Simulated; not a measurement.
**Geometry relaxation of Si2H4Cl2OF2 (part 1 of 3)**

- system: Si2H4Cl2OF2
- method: RKS PBE0-D4/def2-TZVP

The geometry is a transition state displaced along its imaginary mode. The reaction was set up to form Si1–Cl8 and O2–H7 and to break Si1–O2 and H7–Cl8 (atoms counted from 1 in the order of the input); sticks are drawn by distance alone. Figures and captions count atoms from 1; the log counts them from 0 in places.

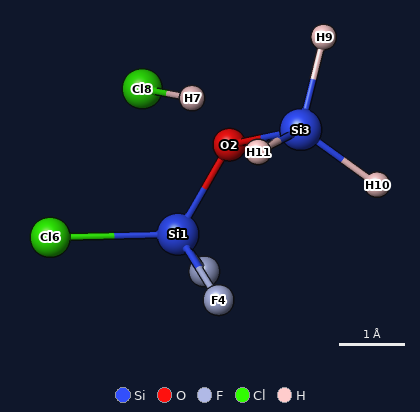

Fig. 1: The structure as given in the input (ball-and-stick view, seen at a tilt; atoms are numbered from 1 in the order of the input). Bond lengths as drawn: Cl–H 1.31 Å, Cl–Si 2.02 Å, F–Si 1.58 to 1.59 Å, H–Si 1.48 Å and O–Si 1.67 to 1.70 Å.

Input
```yaml
crystal:
  periodic: [false, false, false]
  atoms:
    - {symbol: Si, position_ang: [-0.508283, 0.351255, 1.196807]}
    - {symbol: O, position_ang: [0.199983, 0.212163, -0.305274]}
    - {symbol: Si, position_ang: [0.268123, -1.134666, -1.336774]}
    - {symbol: F, position_ang: [-1.148355, -1.089377, 1.331728]}
    - {symbol: F, position_ang: [-1.754072, 1.337018, 1.262193]}
    - {symbol: Cl, position_ang: [0.745097, 0.526112, 2.766248]}
    - {symbol: H, position_ang: [0.607150, 1.523395, -0.292537]}
    - {symbol: Cl, position_ang: [0.707155, 2.716667, 0.233835]}
    - {symbol: H, position_ang: [1.049472, -0.691886, -2.515197]}
    - {symbol: H, position_ang: [-1.115556, -1.509714, -1.718669]}
    - {symbol: H, position_ang: [0.949286, -2.240967, -0.622360]}
basis:
  gaussian: {orbitals: def2-TZVP}
hamiltonian: {xc: pbe0, dispersion: d4}
relax: {f_tol: 0.005, max_steps: 200}
```

Machine: 4 CPU threads and a GPU, shared host.

Command:
```bash
dft run in.yaml --threads 4 --pin off --events-out ev --progress --plain --max-ram 66560MiB --backend cuda --devices 0, --max-vram 37GiB
```

What the program printed
```
Functional definition: PBE0
  name "PBE0"
  cite "Adamo & Barone, J. Chem. Phys. 110, 6158 (1999) doi:10.1063/1.478522"
  cite "Perdew, Burke & Ernzerhof, Phys. Rev. Lett. 77, 3865 (1996) doi:10.1103/PhysRevLett.77.3865"
  parent pbe
  parameter a = 0.25
  parameter kappa = 0.804
  parameter beta = 0.06672455060314922
  exchange = (1 - a)*pbe_x(kappa = kappa, mu = beta*pi^2/3) + a*exact_x
  correlation = pbe_c(beta = beta)
1711 factors; their error is unknown
mean field evaluation 1: about -48330.3245 eV, gradient 6.2e1 eV
mean field evaluation 2: about -48322.8766 eV, gradient 9.3e1 eV
mean field evaluation 4: about -48335.7851 eV, gradient 4.0e0 eV
mean field evaluation 8: about -48335.8067 eV, gradient 6.1e-2 eV
mean field evaluation 16: about -48335.9725 eV, gradient 6.1e-5 eV
mean field -48335.97249439 eV, -1776.3142258699 hartree, gradient 6.1e-5 eV, S^2 0.000000; 0 other end points of the search recorded, 0 dependent functions left out
the calculation of the forces begins
reference -48335.97253055 eV, -1776.3142271987 hartree; 46, 46 occupied and 219, 219 virtual orbitals, 1711 factors
relax step   1: F+E_penalty+E_count = -48336.28847088 eV  Δ(F+E_penalty+E_count) = +0.000e0 eV  max|allowed force component| = 2.000e0 eV/Å  Δτ_max = 0.0000 Å  (27 SCF iters, accepted)
these checks for a lower state are left out or cut short: starts, cluster_reference, orbital_swaps, neighbouring_geometries, increment
1711 factors; their error is unknown
mean field -48336.26736210 eV, -1776.3250620583 hartree, gradient 9.9e-6 eV, S^2 0.000000; 0 other end points of the search recorded, 0 dependent functions left out
[... from here on the field's lines of each further geometry are left out, up to the last ...]
relax step   2: F+E_penalty+E_count = -48336.58640474 eV  Δ(F+E_penalty+E_count) = -2.979e-1 eV  max|allowed force component| = 8.859e-1 eV/Å  Δτ_max = 0.1947 Å  (31 SCF iters, accepted)
relax step   3: F+E_penalty+E_count = -48336.81058330 eV  Δ(F+E_penalty+E_count) = -2.242e-1 eV  max|allowed force component| = 1.245e0 eV/Å  Δτ_max = 0.1999 Å  (30 SCF iters, accepted)
relax step   4: F+E_penalty+E_count = -48336.95795265 eV  Δ(F+E_penalty+E_count) = -1.474e-1 eV  max|allowed force component| = 9.808e-1 eV/Å  Δτ_max = 0.1971 Å  (31 SCF iters, accepted)
relax step   5: F+E_penalty+E_count = -48337.03185371 eV  Δ(F+E_penalty+E_count) = -7.390e-2 eV  max|allowed force component| = 6.085e-1 eV/Å  Δτ_max = 0.2000 Å  (30 SCF iters, accepted)
relax step   6: F+E_penalty+E_count = -48337.06334498 eV  Δ(F+E_penalty+E_count) = -3.149e-2 eV  max|allowed force component| = 3.348e-1 eV/Å  Δτ_max = 0.1727 Å  (29 SCF iters, accepted)
relax step   7: F+E_penalty+E_count = -48337.06962344 eV  Δ(F+E_penalty+E_count) = -6.278e-3 eV  max|allowed force component| = 1.979e-1 eV/Å  Δτ_max = 0.0963 Å  (30 SCF iters, accepted)
relax step   8: F+E_penalty+E_count = -48337.07179629 eV  Δ(F+E_penalty+E_count) = -2.173e-3 eV  max|allowed force component| = 1.981e-1 eV/Å  Δτ_max = 0.0512 Å  (30 SCF iters, accepted)
relax step   9: F+E_penalty+E_count = -48337.06287613 eV  Δ(F+E_penalty+E_count) = +8.920e-3 eV  max|allowed force component| = 6.969e-1 eV/Å  Δτ_max = 0.1954 Å  (32 SCF iters, rejected (line search))
relax step  10: F+E_penalty+E_count = -48337.07259704 eV  Δ(F+E_penalty+E_count) = -8.008e-4 eV  max|allowed force component| = 1.418e-1 eV/Å  Δτ_max = 0.0371 Å  (31 SCF iters, accepted)
relax step  11: F+E_penalty+E_count = -48337.07458482 eV  Δ(F+E_penalty+E_count) = -1.988e-3 eV  max|allowed force component| = 6.835e-2 eV/Å  Δτ_max = 0.0649 Å  (29 SCF iters, accepted)
relax step  12: F+E_penalty+E_count = -48337.07580386 eV  Δ(F+E_penalty+E_count) = -1.219e-3 eV  max|allowed force component| = 2.420e-2 eV/Å  Δτ_max = 0.0485 Å  (30 SCF iters, accepted)
relax step  13: F+E_penalty+E_count = -48337.07579541 eV  Δ(F+E_penalty+E_count) = +8.452e-6 eV  max|allowed force component| = 1.444e-1 eV/Å  Δτ_max = 0.0875 Å  (30 SCF iters, rejected (line search))
relax step  14: F+E_penalty+E_count = -48337.07620684 eV  Δ(F+E_penalty+E_count) = -4.030e-4 eV  max|allowed force component| = 1.896e-2 eV/Å  Δτ_max = 0.0427 Å  (29 SCF iters, accepted)
relax step  15: F+E_penalty+E_count = -48337.07576169 eV  Δ(F+E_penalty+E_count) = +4.452e-4 eV  max|allowed force component| = 1.444e-1 eV/Å  Δτ_max = 0.0811 Å  (30 SCF iters, rejected (line search))
relax step  16: F+E_penalty+E_count = -48337.07637705 eV  Δ(F+E_penalty+E_count) = -1.702e-4 eV  max|allowed force component| = 8.220e-3 eV/Å  Δτ_max = 0.0204 Å  (30 SCF iters, accepted)
relax step  17: F+E_penalty+E_count = -48337.07648187 eV  Δ(F+E_penalty+E_count) = -1.048e-4 eV  max|allowed force component| = 3.763e-2 eV/Å  Δτ_max = 0.0472 Å  (29 SCF iters, accepted)
relax step  18: F+E_penalty+E_count = -48337.07653008 eV  Δ(F+E_penalty+E_count) = -4.821e-5 eV  max|allowed force component| = 1.922e-2 eV/Å  Δτ_max = 0.0051 Å  (23 SCF iters, accepted)
relax step  19: F+E_penalty+E_count = -48337.07626764 eV  Δ(F+E_penalty+E_count) = +2.624e-4 eV  max|allowed force component| = 8.034e-2 eV/Å  Δτ_max = 0.0140 Å  (30 SCF iters, rejected (line search))
relax step  20: F+E_penalty+E_count = -48337.07659844 eV  Δ(F+E_penalty+E_count) = -6.836e-5 eV  max|allowed force component| = 6.848e-3 eV/Å  Δτ_max = 0.0068 Å  (31 SCF iters, accepted)
relax step  21: F+E_penalty+E_count = -48337.07672169 eV  Δ(F+E_penalty+E_count) = -1.233e-4 eV  max|allowed force component| = 1.703e-2 eV/Å  Δτ_max = 0.0329 Å  (29 SCF iters, accepted)
relax step  22: F+E_penalty+E_count = -48337.07680162 eV  Δ(F+E_penalty+E_count) = -7.993e-5 eV  max|allowed force component| = 8.883e-2 eV/Å  Δτ_max = 0.0827 Å  (29 SCF iters, accepted)
relax step  23: F+E_penalty+E_count = -48337.07701159 eV  Δ(F+E_penalty+E_count) = -2.100e-4 eV  max|allowed force component| = 5.497e-2 eV/Å  Δτ_max = 0.0191 Å  (31 SCF iters, accepted)
relax step  24: F+E_penalty+E_count = -48337.07725326 eV  Δ(F+E_penalty+E_count) = -2.417e-4 eV  max|allowed force component| = 2.981e-2 eV/Å  Δτ_max = 0.0260 Å  (30 SCF iters, accepted)
relax step  25: F+E_penalty+E_count = -48337.07752216 eV  Δ(F+E_penalty+E_count) = -2.689e-4 eV  max|allowed force component| = 6.374e-2 eV/Å  Δτ_max = 0.0850 Å  (30 SCF iters, accepted)
relax step  26: F+E_penalty+E_count = -48337.07769219 eV  Δ(F+E_penalty+E_count) = -1.700e-4 eV  max|allowed force component| = 6.038e-2 eV/Å  Δτ_max = 0.0231 Å  (30 SCF iters, accepted)
relax step  27: F+E_penalty+E_count = -48337.07792862 eV  Δ(F+E_penalty+E_count) = -2.364e-4 eV  max|allowed force component| = 4.734e-2 eV/Å  Δτ_max = 0.0177 Å  (31 SCF iters, accepted)
relax step  28: F+E_penalty+E_count = -48337.07854546 eV  Δ(F+E_penalty+E_count) = -6.168e-4 eV  max|allowed force component| = 7.389e-2 eV/Å  Δτ_max = 0.0983 Å  (31 SCF iters, accepted)
relax step  29: F+E_penalty+E_count = -48337.07909338 eV  Δ(F+E_penalty+E_count) = -5.479e-4 eV  max|allowed force component| = 5.860e-2 eV/Å  Δτ_max = 0.0594 Å  (29 SCF iters, accepted)
relax step  30: F+E_penalty+E_count = -48337.07959291 eV  Δ(F+E_penalty+E_count) = -4.995e-4 eV  max|allowed force component| = 8.547e-2 eV/Å  Δτ_max = 0.0994 Å  (30 SCF iters, accepted)
relax step  31: F+E_penalty+E_count = -48337.07969615 eV  Δ(F+E_penalty+E_count) = -1.032e-4 eV  max|allowed force component| = 1.257e-1 eV/Å  Δτ_max = 0.0576 Å  (30 SCF iters, accepted)
relax step  32: F+E_penalty+E_count = -48337.08086886 eV  Δ(F+E_penalty+E_count) = -1.173e-3 eV  max|allowed force component| = 5.850e-2 eV/Å  Δτ_max = 0.0349 Å  (30 SCF iters, accepted)
relax step  33: F+E_penalty+E_count = -48337.08144212 eV  Δ(F+E_penalty+E_count) = -5.733e-4 eV  max|allowed force component| = 6.375e-2 eV/Å  Δτ_max = 0.0448 Å  (29 SCF iters, accepted)
relax step  34: F+E_penalty+E_count = -48337.08202154 eV  Δ(F+E_penalty+E_count) = -5.794e-4 eV  max|allowed force component| = 8.764e-2 eV/Å  Δτ_max = 0.0809 Å  (29 SCF iters, accepted)
relax step  35: F+E_penalty+E_count = -48337.08243362 eV  Δ(F+E_penalty+E_count) = -4.121e-4 eV  max|allowed force component| = 9.383e-2 eV/Å  Δτ_max = 0.0393 Å  (29 SCF iters, accepted)
relax step  36: F+E_penalty+E_count = -48337.08317717 eV  Δ(F+E_penalty+E_count) = -7.435e-4 eV  max|allowed force component| = 8.212e-2 eV/Å  Δτ_max = 0.0675 Å  (29 SCF iters, accepted)
relax step  37: F+E_penalty+E_count = -48337.08383474 eV  Δ(F+E_penalty+E_count) = -6.576e-4 eV  max|allowed force component| = 8.917e-2 eV/Å  Δτ_max = 0.0836 Å  (29 SCF iters, accepted)
relax step  38: F+E_penalty+E_count = -48337.08417975 eV  Δ(F+E_penalty+E_count) = -3.450e-4 eV  max|allowed force component| = 1.023e-1 eV/Å  Δτ_max = 0.0396 Å  (29 SCF iters, accepted)
relax step  39: F+E_penalty+E_count = -48337.08451410 eV  Δ(F+E_penalty+E_count) = -3.344e-4 eV  max|allowed force component| = 1.091e-1 eV/Å  Δτ_max = 0.0413 Å  (29 SCF iters, accepted)
relax step  40: F+E_penalty+E_count = -48337.08478086 eV  Δ(F+E_penalty+E_count) = -2.668e-4 eV  max|allowed force component| = 1.235e-1 eV/Å  Δτ_max = 0.0664 Å  (30 SCF iters, accepted)
relax step  41: F+E_penalty+E_count = -48337.08515573 eV  Δ(F+E_penalty+E_count) = -3.749e-4 eV  max|allowed force component| = 1.009e-1 eV/Å  Δτ_max = 0.0260 Å  (30 SCF iters, accepted)
relax step  42: F+E_penalty+E_count = -48337.08554346 eV  Δ(F+E_penalty+E_count) = -3.877e-4 eV  max|allowed force component| = 5.299e-2 eV/Å  Δτ_max = 0.0207 Å  (30 SCF iters, accepted)
relax step  43: F+E_penalty+E_count = -48337.08597141 eV  Δ(F+E_penalty+E_count) = -4.279e-4 eV  max|allowed force component| = 1.898e-2 eV/Å  Δτ_max = 0.0527 Å  (29 SCF iters, accepted)
relax step  44: F+E_penalty+E_count = -48337.08603180 eV  Δ(F+E_penalty+E_count) = -6.039e-5 eV  max|allowed force component| = 9.566e-2 eV/Å  Δτ_max = 0.0993 Å  (31 SCF iters, accepted)
relax step  45: F+E_penalty+E_count = -48337.08635861 eV  Δ(F+E_penalty+E_count) = -3.268e-4 eV  max|allowed force component| = 3.371e-2 eV/Å  Δτ_max = 0.0219 Å  (30 SCF iters, accepted)
relax step  46: F+E_penalty+E_count = -48337.08650652 eV  Δ(F+E_penalty+E_count) = -1.479e-4 eV  max|allowed force component| = 1.921e-2 eV/Å  Δτ_max = 0.0260 Å  (30 SCF iters, accepted)
relax step  47: F+E_penalty+E_count = -48337.08652041 eV  Δ(F+E_penalty+E_count) = -1.389e-5 eV  max|allowed force component| = 8.728e-2 eV/Å  Δτ_max = 0.0922 Å  (29 SCF iters, accepted)
relax step  48: F+E_penalty+E_count = -48337.08672619 eV  Δ(F+E_penalty+E_count) = -2.058e-4 eV  max|allowed force component| = 3.418e-2 eV/Å  Δτ_max = 0.0221 Å  (31 SCF iters, accepted)
relax step  49: F+E_penalty+E_count = -48337.08678923 eV  Δ(F+E_penalty+E_count) = -6.305e-5 eV  max|allowed force component| = 1.472e-2 eV/Å  Δτ_max = 0.0121 Å  (30 SCF iters, accepted)
relax step  50: F+E_penalty+E_count = -48337.08686212 eV  Δ(F+E_penalty+E_count) = -7.289e-5 eV  max|allowed force component| = 3.698e-3 eV/Å  Δτ_max = 0.0316 Å  (29 SCF iters, accepted)
relax step  51: F+E_penalty+E_count = -48337.08666473 eV  Δ(F+E_penalty+E_count) = +1.974e-4 eV  max|allowed force component| = 7.521e-2 eV/Å  Δτ_max = 0.0946 Å  (31 SCF iters, rejected (line search))
relax step  52: F+E_penalty+E_count = -48337.08691089 eV  Δ(F+E_penalty+E_count) = -4.876e-5 eV  max|allowed force component| = 2.363e-2 eV/Å  Δτ_max = 0.0465 Å  (29 SCF iters, accepted)
relax step  53: F+E_penalty+E_count = -48337.08692828 eV  Δ(F+E_penalty+E_count) = -1.739e-5 eV  max|allowed force component| = 1.396e-2 eV/Å  Δτ_max = 0.0300 Å  (31 SCF iters, accepted)
relax step  54: F+E_penalty+E_count = -48337.08694005 eV  Δ(F+E_penalty+E_count) = -1.177e-5 eV  max|allowed force component| = 6.697e-3 eV/Å  Δτ_max = 0.0056 Å  (24 SCF iters, accepted)
the calculation of the forces begins
reference -48336.79811770 eV, -1776.3445669670 hartree; 46, 46 occupied and 219, 219 virtual orbitals, 1711 factors
relax step  55: F+E_penalty+E_count = -48337.08694330 eV  Δ(F+E_penalty+E_count) = -3.249e-6 eV  max|allowed force component| = 3.423e-3 eV/Å  Δτ_max = 0.0019 Å  (22 SCF iters, accepted)
```

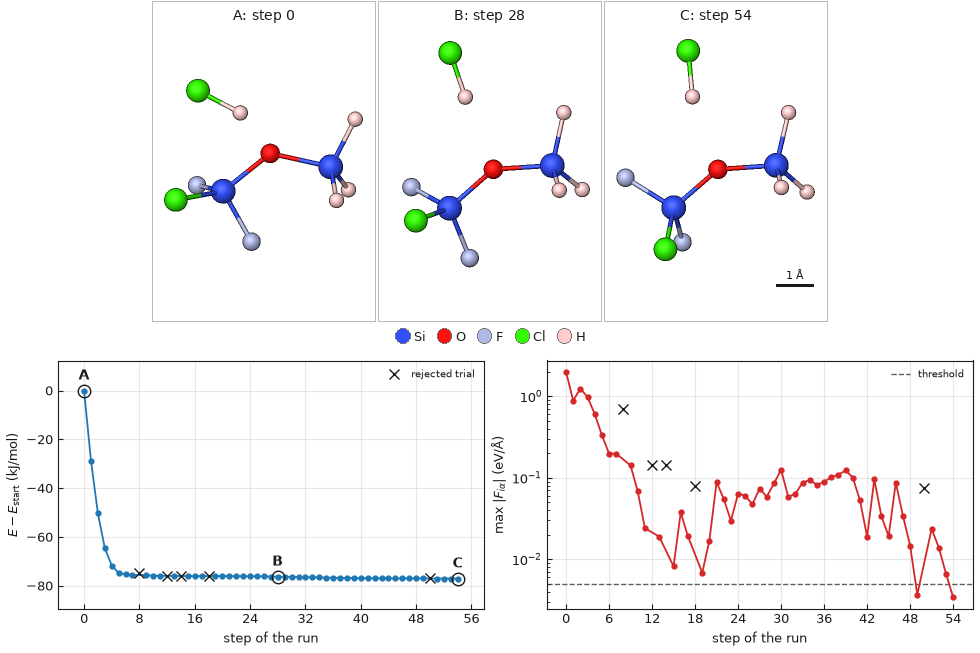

Fig. 2: Frames of the relaxation (ball-and-stick view, seen on its broad side) above the curves, on which the letters mark them (the first geometry is step 0 here and step 1 in the log).

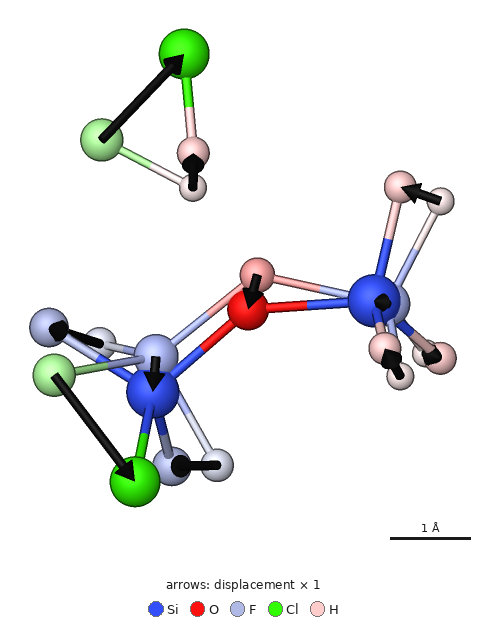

Fig. 3: Start (faint) and end (solid) with the displacements as black arrows, at true length (ball-and-stick view, seen on its broad side). The two geometries are laid on each other by the best rigid fit. Over 54 geometry steps the energy falls by 77.0 kJ/mol. The largest force component goes from 2 to 0.0034 eV/Å. The line search rejected the trial steps at points 8, 12, 14, 18, 50 (counted from 0) and went back. Cl6 moves most after the best rigid fit: 1.70 Å. By element the largest moves are Cl 1.70 Å, F 1.35 Å, H 0.71 Å, O 0.46 Å, Si 0.45 Å. Among the contacts that change: Si1–O2 1.667 → 1.603 Å, O2–Si3 1.698 → 1.665 Å, H7–Cl8 1.308 → 1.284 Å, Si1–F5 1.590 → 1.570 Å. Among the angles that change: Si1–O2–Si3 129.1° → 142.1°, O2–Si1–F4 100.0° → 110.5°, O2–Si1–F5 114.9° → 107.8°. (Atoms are counted from 1 in the order of the input.)

```
1711 factors; their error is unknown
mean field -48336.79808075 eV, -1776.3445656090 hartree, gradient 9.0e-5 eV, S^2 0.000000; 1 other end points of the search recorded, 0 dependent functions left out
the calculation of the forces begins
reference -48336.79811770 eV, -1776.3445669670 hartree; 46, 46 occupied and 219, 219 virtual orbitals, 1711 factors
Total energy: -48337.08698025 eV, -1776.3551824698 hartree
Atom 0 at    -0.710888     0.009436     1.468225 Å, force    -0.002254    -0.000713     0.003252 eV/Å
Atom 1 at    -0.060528    -0.003447     0.003241 Å, force     0.001081     0.001809    -0.002852 eV/Å
Atom 2 at     0.528469    -1.034476    -1.164396 Å, force    -0.000145    -0.000859     0.000599 eV/Å
Atom 3 at    -2.203221    -0.480336     1.411091 Å, force    -0.000479    -0.001312    -0.000336 eV/Å
Atom 4 at    -0.711670     1.493042     1.981118 Å, force     0.001692     0.000995    -0.000529 eV/Å
Atom 5 at     0.305106    -1.155415     2.754969 Å, force    -0.000084    -0.000013    -0.000218 eV/Å
Atom 6 at     0.252298     2.020728    -0.665390 Å, force     0.000783     0.003275    -0.001739 eV/Å
Atom 7 at     0.525092     3.087186    -1.326393 Å, force    -0.000755    -0.003423     0.002015 eV/Å
Atom 8 at     1.161451    -0.184463    -2.193981 Å, force    -0.000112     0.000200    -0.000004 eV/Å
Atom 9 at    -0.601723    -1.807169    -1.729301 Å, force     0.000139    -0.000144    -0.000078 eV/Å
Atom 10 at     1.515615    -1.945086    -0.539183 Å, force     0.000135     0.000185    -0.000110 eV/Å
Dipole moment:     0.138875    -0.519889    -0.090335 e Å
```

Trajectory as extended XYZ (Å, eV, eV/Å), 43 of the 55 frames kept, from step=1 to step=55
```
11
Properties=species:S:1:pos:R:3:forces:R:3 step=1 energy=-48336.28847
Si   -0.5083    0.3513    1.1968   -0.5571  -0.1391   0.0437
O     0.2000    0.2122   -0.3053   -0.6422  -1.3699   0.3888
Si    0.2681   -1.1347   -1.3368   -0.0345   0.0974   0.0815
F    -1.1484   -1.0894    1.3317   -0.1643  -0.1879   0.1406
F    -1.7541    1.3370    1.2622    0.7358  -0.5039  -0.1060
Cl    0.7451    0.5261    2.7662   -0.1544  -0.0028  -0.2480
H     0.6071    1.5234   -0.2925    0.3913  -0.0057  -0.7838
Cl    0.7072    2.7167    0.2338    0.3892   2.0001   0.4252
H     1.0495   -0.6919   -2.5152   -0.0304   0.0248   0.0808
H    -1.1156   -1.5097   -1.7187    0.0953   0.0271   0.0192
H     0.9493   -2.2410   -0.6224   -0.0288   0.0599  -0.0421
11
Properties=species:S:1:pos:R:3:forces:R:3 step=2 energy=-48336.58641
Si   -0.5324    0.2951    1.2187   -0.5131  -0.5472  -0.3135
O     0.1892    0.1943   -0.2745   -0.5512  -0.5843   0.6833
Si    0.2640   -1.1351   -1.3226    0.0287   0.1513   0.0406
F    -1.1890   -1.1418    1.3397   -0.0701  -0.0628   0.1303
F    -1.7555    1.2936    1.2825    0.6477  -0.2118  -0.1244
Cl    0.7230    0.4778    2.7669   -0.0152   0.1409  -0.1561
H     0.6344    1.5860   -0.3112    0.3266   0.8859  -0.1482
Cl    0.7860    2.8536    0.1201    0.1375   0.2054  -0.1280
H     1.0452   -0.6705   -2.4895   -0.0112   0.0171   0.0352
H    -1.1139   -1.5104   -1.7099    0.0277   0.0017  -0.0005
H     0.9490   -2.2425   -0.6201   -0.0073   0.0039  -0.0187
```

The PBE0-D4/def2-TZVP run behind this (11 atoms in its input) took 78 s of wall time on one NVIDIA H100 GPU, with 4 threads of AMD EPYC 7R13. The machine and GPU were shared, so the time is rough. The program was a development build.
